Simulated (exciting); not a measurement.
# The O K absorption edge of ZnO from the Bethe–Salpeter equation

Zincite (ZnO) in the hexagonal space group P6₃mc; a = 3.249 Å and c = 5.206 Å. The absorbing O atom has four Zn at 1.97 Å as nearest neighbours. The O K edge comes from the Bethe–Salpeter equation on PBEsol bands in exciting, an all-electron program, with 19 empty bands on 5 × 5 × 3 k-points and a Lorentzian half width of 0.45 eV. The curves differ in how much of the interaction between the excited electron and the core hole they keep.

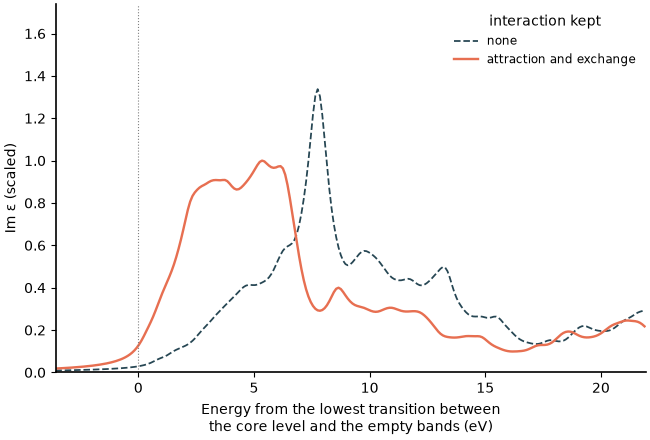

In the range drawn the curve without any interaction is highest at 7.8 eV, the one with the full interaction at 5.4 and 6.1 eV. Of the absorption drawn, the part below 3 eV rises from 5 to 20 %: the attraction between the electron and the hole moves weight down. The first bright line lies 0.3 eV above the plot's zero but 0.6 eV below the lowest transition that this mesh of k-points holds: the core hole attracts the electron, but whether it binds it this run doesn't tell. On 75 k-points such energies aren't converged. With 75 k-points the small features at higher energy aren't all real. The computed onset is no measured edge energy, so only energy differences are shown.

Measured cost of this study's runs, whether or not they are used above (exciting, PBEsol, LAPW, ZnO, 4 atoms, k-mesh 5×5×3), on shared hosts:

| run | empty bands | hardware | runs | wall time |
| --- | --- | --- | --- | --- |
| SCF | – | 4 MPI ranks of Arm Neoverse V2 | 2 | 66 to 72 s each |
| core-level BSE | 19 | 4 MPI ranks of Arm Neoverse V2 | 1 | 9.1 min |
| independent-particle core spectrum, from stored matrix elements | 19 | 4 threads of Arm Neoverse V2 | 1 | 1.5 s |

Each time is that of one step. Some steps read the files of earlier runs, which need not all be listed here.
